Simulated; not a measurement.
## Collinear magnetic orders of MnMoN2

Does MnMoN2 prefer parallel or opposed moments?

Calculated with an electronic-structure code; PBEsol; plane-wave spin-polarised DFT, collinear, default PAW files, self-consistent single point.

In doubt: warnings of the run leave room for a lower electronic state, so energies may not be the lowest and differences between runs may mislead.

## (1) The structure

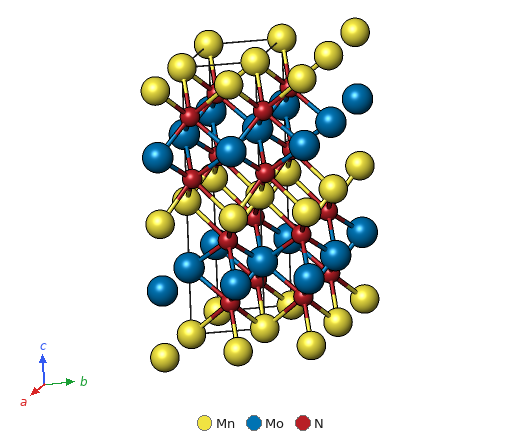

The starting structure, seen slightly off an axis (manganese yellow, molybdenum blue, nitrogen red). 2×2×1 cells are drawn. Bonds to atoms that aren't drawn are left out. Some periodic images of atoms are drawn too.

Structure file:

```
Mn Mo N
1.0
     2.92496    0.00000    0.00000
    -1.46248    2.53309    0.00000
     0.00000    0.00000   11.11290
Mn Mo N
2 2 4
Cartesian
  0.0000 0.0000 0.0000
  0.0000 0.0000 5.5565
  0.0000 0.0000 8.3347
  0.0000 0.0000 2.7782
  1.4625 0.8444 9.6301
  0.0000 1.6887 4.0737
  1.4625 0.8444 7.0392
  0.0000 1.6887 1.4828
```

## (2) Run 1 (ferro ++++)

A self-consistent run from these starting moments shows which magnetic state they lead to.

All moments start parallel, the simplest order.

input.yaml

```yaml
crystal:
  lattice:
    - [2.9249596777, 0.0, 0.0]
    - [-1.4624798388, 2.5330893859, 0.0]
    - [0.0, 0.0, 11.11290431]
  atoms:
    - { symbol: Mn, position: [0.0, 0.0, 0.0], spin: 4.5 }
    - { symbol: Mn, position: [0.0, 0.0, 0.5], spin: 4.5 }
    - { symbol: Mo, position: [0.0, 0.0, 0.75], spin: 2.0 }
    - { symbol: Mo, position: [0.0, 0.0, 0.25], spin: 2.0 }
    - { symbol: "N", position: [0.66666667, 0.33333333, 0.86657287] }
    - { symbol: "N", position: [0.33333333, 0.66666667, 0.36657287] }
    - { symbol: "N", position: [0.66666667, 0.33333333, 0.63342713] }
    - { symbol: "N", position: [0.33333333, 0.66666667, 0.13342713] }
magnetization:
  spin_polarized: true
kpoints:
  mp_grid: { grid: [10, 10, 2] }
hamiltonian:
  xc: pbesol
scf:
  occupations: { method: fermi_dirac, width: 0.1 }
checkpoint:
  write: ground.run
  compress: false
  write_wavefunctions: false
  write_every: 100000
```

On the command line:

```console
> dft run input.yaml --threads 4 --pin off --max-ram 8192MiB --backend cpu --events-out ev --progress --plain --runs-dir out
```

Numbers of over 12 decimals in the logs are rounded to 6 here.

Output:

```text
Engine: dft, aarch64-unknown-linux-gnu
Pseudopotentials: kind: paw
Pseudopotential: Mn, paw, valence charge 15, recommended cutoff 420 eV (normal), Mn.paw
Pseudopotential: Mo, paw, valence charge 14, recommended cutoff 420 eV (normal), Mo.paw
Pseudopotential: N, paw, valence charge 5, recommended cutoff 420 eV (normal), N.paw
Functional definition: PBEsol
  exchange = pbesol_x
  correlation = pbesol_c
Crystal: 8 atoms, lattice volume = 82.338 Å³
Basis set: ecut = 420 eV, 1597 PW (Γ)
Bands: 55, of which v1, the nominal top of the filled ones, is band 39 counted from 1 (38 counted from 0)
Symmetry: 24 space group operations
Space group: P63/mmc (ITA 194), of the structure as read, at distance tolerance 4.4e-5 Å
Magnetic group: BNS 194.263 (UNI 1493), of the structure as read, at distance tolerance 4.4e-5 Å
k-points: 28 of 200
Non-local potential: Mn, projectors of the file, l = 0: 3, l = 1: 2, l = 2: 3, l = 3: 1
Non-local potential: Mo, projectors of the file, l = 0: 3, l = 1: 2, l = 2: 2, l = 3: 1
Non-local potential: N, projectors of the file, l = 0: 2, l = 1: 2, l = 2: 1
PAW form: soft (Blöchl's): semilocal exchange-correlation on the pseudo side does not see the compensation charge
PAW frozen core: Mn, regenerated for the run's functional, and the local potential with it (the file was generated under x = pbe(κ = 0.804, μ = 0.219515), c = pbe(β = 0.066725))
PAW frozen core: Mo, regenerated for the run's functional, and the local potential with it (the file was generated under x = pbe(κ = 0.804, μ = 0.219515), c = pbe(β = 0.066725))
PAW frozen core: N, regenerated for the run's functional, and the local potential with it (the file was generated under x = pbe(κ = 0.804, μ = 0.219515), c = pbe(β = 0.066725))
PAW one-centre angular grid: Mn, 590 points (default); XC on 64 Gauss nodes
PAW one-centre angular grid: Mo, 590 points (default); XC on 64 Gauss nodes
PAW one-centre angular grid: N, 110 points (default); XC on 64 Gauss nodes
Initial density: superposition of atomic densities (chi_scale 0.1, normalization cell, long waves kept (reshape's long-wave potential 0.52 eV rms))
Starting moments: Σ|m| = 13 μB on 4 of 8 sites
Initial wavefunctions: pseudopotential atomic-orbital guess
Functional: x = pbesol(κ = 0.804, μ = 0.123457), c = pbesol(β = 0.046)
SCF iter   1: F=—  HF=-19056.631701 eV  |F-HF|=—  |Δ(HF+E_count)|=         —  Δρ=1.40e-1 (↑1.36e-1 ↓1.40e-1)  dr2=1.13e2  dr2_m=2.52e0  M=7.272 μB ∫|m|=7.307 μB  β_m=0.30  ethr=3.10e-3  ⟨swp⟩=5.8  Hψ=10300  notcnv=0
Mixer restart at iter 1: flushing history
preconditioner: auto → Kerker (q_TF=auto, 2.704 Å⁻¹)  [metal: Δε(μ)=0.006 eV  Ē_g=9.697 eV  σ=0.100 eV  W_gap=0.01  n_scr=26 (ndim 8)  ℏωp=27.8 eV  f_vac=0.000  D(μ)=5.76/eV (n_scr^D=66)]
spin=Collinear: Kerker preconditioning applied to the charge; magnetization (m = ρ↑ − ρ↓) channel mixes plain (no charge-response kernel on spin).
SCF iter   2: F=—  HF=-19055.806496 eV  |F-HF|=—  |Δ(HF+E_count)|=   8.25e-1  Δρ=8.49e-2 (↑8.37e-2 ↓8.49e-2)  dr2=4.78e1  dr2_m=2.08e0  M=6.624 μB ∫|m|=6.779 μB  β_m=0.48  ethr=3.10e-3  ⟨swp⟩=3.0  Hψ=7061  notcnv=0  defer=170
SCF iter   3: F=—  HF=-19050.081557 eV  |F-HF|=—  |Δ(HF+E_count)|=    5.72e0  Δρ=3.76e-2 (↑3.10e-2 ↓3.76e-2)  dr2=9.04e0  dr2_m=4.31e-1  M=6.024 μB ∫|m|=6.309 μB  β_m=0.56  ethr=3.10e-3  ⟨swp⟩=3.2  Hψ=6767  notcnv=0  defer=139
SCF iter   4: F=—  HF=-19048.394158 eV  |F-HF|=—  |Δ(HF+E_count)|=    1.69e0  Δρ=2.17e-2 (↑2.17e-2 ↓2.11e-2)  dr2=1.07e0  dr2_m=2.33e-2  M=6.157 μB ∫|m|=6.397 μB  β_m=0.68  ethr=3.10e-3  ⟨swp⟩=2.5  Hψ=5203  notcnv=0  defer=148
SCF iter   5: F=—  HF=-19049.407051 eV  |F-HF|=—  |Δ(HF+E_count)|=    1.01e0  Δρ=1.43e-2 (↑5.44e-3 ↓1.43e-2)  dr2=1.68e-1  dr2_m=4.56e-2  M=6.548 μB ∫|m|=6.752 μB  β_m=0.84  ethr=1.37e-3  ⟨swp⟩=3.4  Hψ=6331  notcnv=0  defer=120
SCF iter   6: F=—  HF=-19049.596069 eV  |F-HF|=—  |Δ(HF+E_count)|=   1.89e-1  Δρ=5.75e-3 (↑5.75e-3 ↓3.67e-3)  dr2=7.25e-3  dr2_m=1.52e-2  M=6.852 μB ∫|m|=7.038 μB  β_m=0.92  ethr=2.16e-4  ⟨swp⟩=2.5  Hψ=5858  notcnv=0  defer=120
SCF iter   7: F=—  HF=-19049.597644 eV  |F-HF|=—  |Δ(HF+E_count)|=   1.58e-3  Δρ=2.21e-3 (↑1.02e-3 ↓2.21e-3)  dr2=3.32e-3  dr2_m=1.87e-3  M=6.914 μB ∫|m|=7.099 μB  β_m=0.84  ethr=9.30e-6  ⟨swp⟩=2.4  Hψ=5865  notcnv=0  defer=111
SCF iter   8: F=—  HF=-19049.597201 eV  |F-HF|=—  |Δ(HF+E_count)|=   4.43e-4  Δρ=7.64e-4 (↑6.45e-4 ↓7.64e-4)  dr2=2.02e-4  dr2_m=3.54e-4  M=6.898 μB ∫|m|=7.082 μB  β_m=0.92  ethr=4.26e-6  ⟨swp⟩=1.5  Hψ=3365  notcnv=0  defer=111
SCF iter   9: F=—  HF=-19049.597162 eV  |F-HF|=—  |Δ(HF+E_count)|=   3.94e-5  Δρ=4.19e-4 (↑4.19e-4 ↓1.53e-4)  dr2=6.22e-5  dr2_m=5.71e-5  M=6.894 μB ∫|m|=7.077 μB  β_m=0.93  ethr=2.59e-7  ⟨swp⟩=2.0  Hψ=4038  notcnv=0  defer=111
SCF iter  10: F=—  HF=-19049.597153 eV  |F-HF|=—  |Δ(HF+E_count)|=   8.34e-6  Δρ=1.03e-4 (↑1.03e-4 ↓2.81e-5)  dr2=8.21e-6  dr2_m=2.62e-6  M=6.895 μB ∫|m|=7.078 μB  β_m=0.96  ethr=7.97e-8  ⟨swp⟩=1.9  Hψ=3256  notcnv=0  defer=111
SCF iter  11: F=—  HF=-19049.597152 eV  |F-HF|=—  |Δ(HF+E_count)|=   1.28e-6  Δρ=1.32e-5 (↑1.32e-5 ↓5.92e-6)  dr2=7.80e-8  dr2_m=4.88e-8  M=6.894 μB ∫|m|=7.078 μB  β_m=0.98  ethr=1.05e-8  ⟨swp⟩=2.4  Hψ=4292  notcnv=0  defer=111
SCF iter  12: F=-19049.597152 eV  HF=-19049.597152 eV  |F-HF|=3.24e-8  |Δ(HF+E_count)|=   1.37e-9  Δρ=3.58e-6 (↑3.58e-6 ↓2.26e-6)  dr2=3.60e-8  dr2_m=5.63e-10  M=6.894 μB ∫|m|=7.078 μB  ethr=1.00e-10  ⟨swp⟩=1.1  Hψ=8011  notcnv=0
SCF 1 converged in 12 iterations: F = -19049.597152 eV  dr2 = 3.60e-8
  greatest PAW one-centre occupation: 1.002 electrons in one spin orbital (limit 2), on the Mn atom at site 1 (counted from 0), in its partial waves of l = 1
WARN: an SCF from ferrimagnetic starting moments (-4.50, 4.50, 2.00, 2.00, 0.00, 0.00, 0.00, 0.00 Bohr magnetons, atom by atom) was not made, by what the run has read of turns of its moments that order reads lower: the deck asks for what bars it, or types moments that do (magnetization.spin_polarized, in the input reference, names some of the keys), or the run goes by scf.lower_state_search: light, the default, which as a rule tries one only behind a close that has lost an order of both signs, or on which an open d or half-filled 4f shell of a PAW file has lost a moment that was set nearer to Hund's than to what is left; [rest of the remark cut]
SCF converged after 12 iterations
Magnetization: 6.8943 μB (42.4472 up, 35.5528 down)
Absolute magnetization: 7.0855 μB (∫|ρ↑−ρ↓|, with the PAW one-centre terms)
Spin contamination: 0.2240 ħ² per cell (⟨S²⟩ above its minimum at these occupations)
Per-site moments (μB) at R_I (Å): [(3.055905, 0.927014), (3.055905, 0.927014), (0.063709, 0.877959), (0.063709, 0.877959), (0.012479, 0.877959), (0.012479, 0.877959), (0.012479, 0.877959), (0.012479, 0.877959)]
Free energy (F): -19049.597152 eV
Harris-Foulkes:  -19049.597152 eV  (|F-HF|=3.24e-8)
Internal energy: -19049.435800 eV  (E = F + TS)
E sigma→0 (E₀):  -19049.516476 eV
Entropy (-TS):   -0.161352 eV (-20.169 meV/atom)
Fermi energy:    17.197847 eV
--- Per-component energies (eV) ---
  E_band       = -513.054215
  E_kinetic    = 1998.604068
  E_local      = -5979.799907  (includes V_loc(G=0)·N_el)
  E_nonlocal   = 965.614024
  E_hartree    = 2258.702998
  E_xc         = -823.931942
  E_vxc        = -1045.098805  (∫ρ·V_xc dr)
  E_paw        = -9322.552473  (= ΣΔE_a)
  E_vpaw       = -969.788086  (= ΣTr[D̂ρ^β])
  E_aug_tail   = 0.000474  (compensation charges beyond the density's cutoff)
  E_ewald      = -8146.943337
  E_core_change = 0.870295  (= ΣΔE_core)
  E_smearing   = -0.161352  (= −TS)
  E_closure    = -0.000000  (closes the sum)
  Σ components = -19049.597152   (vs F -19049.597152, Δ=0.00e0)
```

The job ended after 7 s (4 threads of Arm Neoverse V1, shared host; peak memory 0.56 GiB).

In the SCF lines HF is the Harris–Foulkes energy and dr2 the Hartree energy of the density residual, in eV; the loop may stop once dr2 is under the threshold and the program's other checks hold. Hψ counts applications of the Hamiltonian.

Site moment by atom:

```
atom  site moment (μB)
 Mn1              3.06
 Mn2              3.06
 Mo3              0.06
 Mo4              0.06
  N5              0.01
  N6              0.01
  N7              0.01
  N8              0.01
```

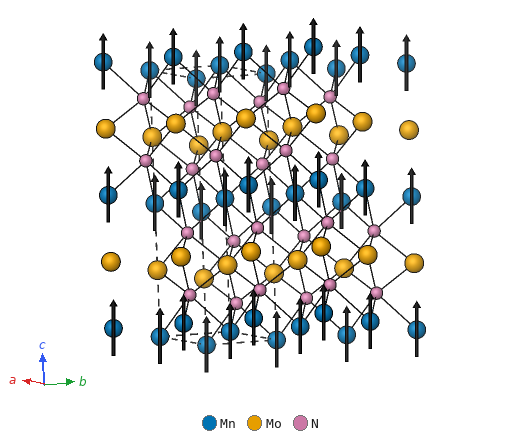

Site moment as arrows, the longest 3.06 μB. Up and down stand for the sign. Arrows give size and sign along the axis of quantisation, drawn up and down the page. Bonds to atoms that aren't drawn are left out. 2×3×1 cells are drawn. Some periodic images of atoms are drawn too.

The run ends ferromagnetic, with moments up to 3.06 μB; some typed moments fell under 0.15 μB.

## (3) Start 2: ferri ++−−

Opposed moments come next; the k mesh has the same density, so that energies compare.

input.yaml, the sections that differ from step 2:

```yaml
crystal:
  lattice:
    - [2.9249596777, 0.0, 0.0]
    - [-1.4624798388, 2.5330893859, 0.0]
    - [0.0, 0.0, 11.11290431]
  atoms:
    - { symbol: Mn, position: [0.0, 0.0, 0.0], spin: 4.5 }
    - { symbol: Mn, position: [0.0, 0.0, 0.5], spin: 4.5 }
    - { symbol: Mo, position: [0.0, 0.0, 0.75], spin: -2.0 }
    - { symbol: Mo, position: [0.0, 0.0, 0.25], spin: -2.0 }
    - { symbol: "N", position: [0.66666667, 0.33333333, 0.86657287] }
    - { symbol: "N", position: [0.33333333, 0.66666667, 0.36657287] }
    - { symbol: "N", position: [0.66666667, 0.33333333, 0.63342713] }
    - { symbol: "N", position: [0.33333333, 0.66666667, 0.13342713] }
output:
  write_density: true
  write_potential: true
  elf: true
  volumetric_format: npy
# magnetization, kpoints, hamiltonian, scf, checkpoint: as in step 2
```

Output:

```text
[...]
Crystal: 8 atoms, lattice volume = 82.338 Å³
Basis set: ecut = 420 eV, 1597 PW (Γ)
Bands: 55, of which v1, the nominal top of the filled ones, is band 39 counted from 1 (38 counted from 0)
Symmetry: 24 space group operations
[...]
k-points: 28 of 200
[...]
Starting moments: Σ|m| = 13 μB on 4 of 8 sites
[...]
SCF iter   1: F=—  HF=-19056.508218 eV  |F-HF|=—  |Δ(HF+E_count)|=         —  Δρ=1.75e-1 (↑8.28e-2 ↓1.75e-1)  dr2=1.13e2  dr2_m=2.21e0  M=6.243 μB ∫|m|=7.781 μB  β_m=0.30  ethr=3.10e-3  ⟨swp⟩=5.2  Hψ=10168  notcnv=0  defer=73
[...]
SCF iter  12: F=-19049.597152 eV  HF=-19049.597152 eV  |F-HF|=4.25e-8  |Δ(HF+E_count)|=   2.35e-8  Δρ=3.38e-6 (↑3.38e-6 ↓3.35e-6)  dr2=4.64e-8  dr2_m=8.44e-11  M=6.894 μB ∫|m|=7.078 μB  ethr=1.16e-10  ⟨swp⟩=8.3  Hψ=10409  notcnv=0
SCF 1 converged in 12 iterations: F = -19049.597152 eV  dr2 = 4.64e-8
[...]
Symmetry: 12 space group operations
SCF iter   1: F=—  HF=-19056.572449 eV  |F-HF|=—  |Δ(HF+E_count)|=         —  Δρ=1.57e-1 (↑1.14e-1 ↓1.57e-1)  dr2=1.13e2  dr2_m=2.39e0  M=-0.675 μB ∫|m|=7.489 μB  β_m=0.30  ethr=3.10e-3  ⟨swp⟩=5.2  Hψ=10066  notcnv=0  defer=154
[...]
SCF iter  14: F=-19049.681181 eV  HF=-19049.681181 eV  |F-HF|=7.26e-9  |Δ(HF+E_count)|=  8.37e-10  Δρ=1.25e-6 (↑7.58e-7 ↓1.25e-6)  dr2=7.57e-9  dr2_m=2.11e-10  M=-0.000 μB ∫|m|=7.115 μB  ethr=2.19e-11  ⟨swp⟩=8.5  Hψ=9320  notcnv=0
SCF 2 converged in 14 iterations: F = -19049.681181 eV  dr2 = 7.57e-9
[...]
WARN: the run's close named another order or size of the moments than the input gives or it holds, and an SCF from ferrimagnetic starting moments (-4.50, 4.50, -2.00, -2.00, 0.00, 0.00, 0.00, 0.00 Bohr magnetons, atom by atom) closed 84.03 meV lower in free energy than the state that the run had reached: every number and product of the report is of that SCF, unless a later one, a look outside its group or a two-sided [...]
SCF converged after 14 iterations
Magnetization: -0.0000 μB (39.0000 up, 39.0000 down)
Absolute magnetization: 7.1326 μB (∫|ρ↑−ρ↓|, with the PAW one-centre terms)
[...]
Per-site moments (μB) at R_I (Å): [(-3.131889, 0.927014), (3.131881, 0.927014), (9.692698124630477e-7, 0.877959), (9.692698122284748e-7, 0.877959), (-0.011354, 0.877959), (0.011353, 0.877959), (0.011353, 0.877959), (-0.011354, 0.877959)]
Free energy (F): -19049.681181 eV
[...]
Internal energy: -19049.556672 eV  (E = F + TS)
E sigma→0 (E₀):  -19049.618926 eV
Entropy (-TS):   -0.124509 eV (-15.564 meV/atom)
Fermi energy:    17.168482 eV
[...]
--- Band table (eV; the first three rows and the last of 56) ---
  k-point 0 ↑: bands = [... 35 lower, 15.5713, 15.5713, 15.9811, 16.9446, 17.3903, 17.3903, 18.3570, 18.3570, ... 12 higher]
  k-point 1 ↑: bands = [... 35 lower, 15.7069, 15.7069, 15.7736, 17.2852, 17.2852, 17.2922, 18.1861, 18.1861, ... 12 higher]
  k-point 2 ↑: bands = [... 35 lower, 15.3883, 15.5916, 16.1550, 16.9971, 17.4946, 17.5825, 18.2571, 18.2936, ... 12 higher]
  k-point 27 ↓: bands = [... 35 lower, 15.6154, 16.0565, 16.6284, 16.8556, 17.6425, 17.8435, 18.2077, 18.3352, ... 12 higher]
```

The job ended after 16 s (4 threads; peak memory 0.57 GiB; 59 s of CPU time).

Site moment by atom:

| atom | site moment (μB) |
| --- | --- |
| Mn1 | -3.13 |
| Mn2 | 3.13 |
| Mo3 | 0.00 |
| Mo4 | 0.00 |
| N5 | -0.01 |
| N6 | 0.01 |
| N7 | 0.01 |
| N8 | -0.01 |

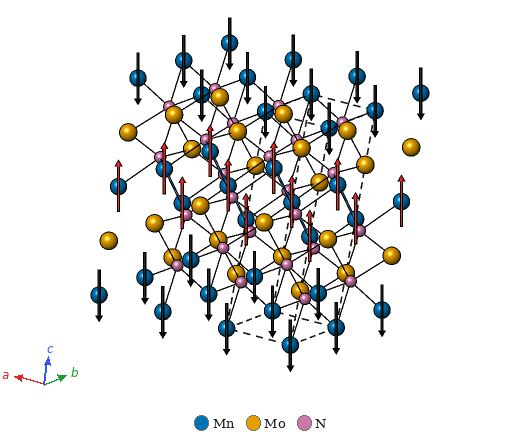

Site moment as arrows, the longest 3.13 μB. Up and down stand for the sign. Arrows give size and sign along the axis of quantisation, drawn up and down the page. The two directions have two colours. Bonds to atoms that aren't drawn are left out. 3×2×1 cells are drawn. Some periodic images of atoms are drawn too.

The run ends antiferromagnetic, with moments up to 3.13 μB; some typed moments turned over, 10.5 meV an atom below the first run in free energy.

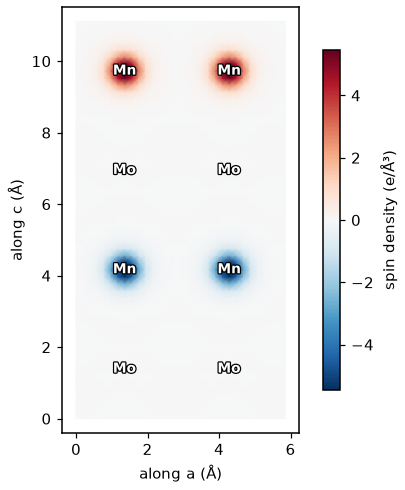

Spin density in the ac plane at fractional y = 0.000, with atoms of Mn and Mo within 0.2 Å of it. The map starts off the cell's origin, so that atoms lie inside it.

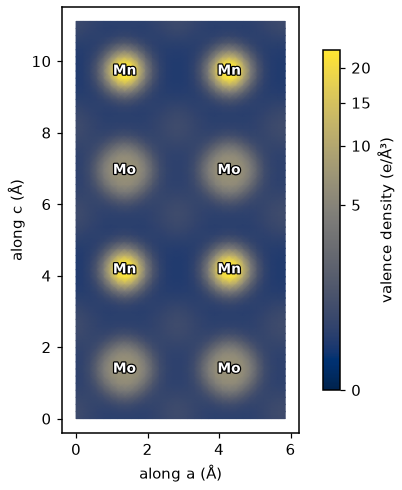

Valence density in the ac plane at fractional y = 0.000, with atoms of Mn and Mo within 0.2 Å of it. It is the smooth field of the valence electrons, not physical close to the nuclei. The map starts off the cell's origin, so that atoms lie inside it. The colour scale is stretched toward low values.

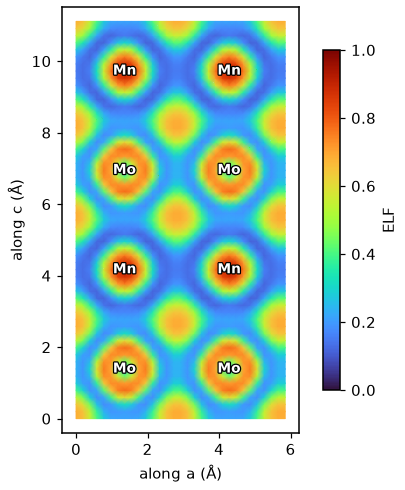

ELF in the ac plane at fractional y = 0.000, with atoms of Mn and Mo within 0.2 Å of it. It is the smooth field of the valence electrons, not physical close to the nuclei. The map starts off the cell's origin, so that atoms lie inside it.

(Part 1 of 2 ends here.)

[Logs and program files are shortened in this print: banners, set-up blocks, solver, clock and traceback lines can be left out without a mark of their own.]

[Logs are printed without paths, hosts, clocks, repeated set-up lines and the standing remarks that a program may print on its own settings, such as how far it seeks lower states.]

[Hosts, paths, dates, database ids (printed as entryN), source tags and the programs' standing remarks are cut or masked in the printed files.]

[Where a cell is said to come from a database of computed structures, the database is the Materials Project.]
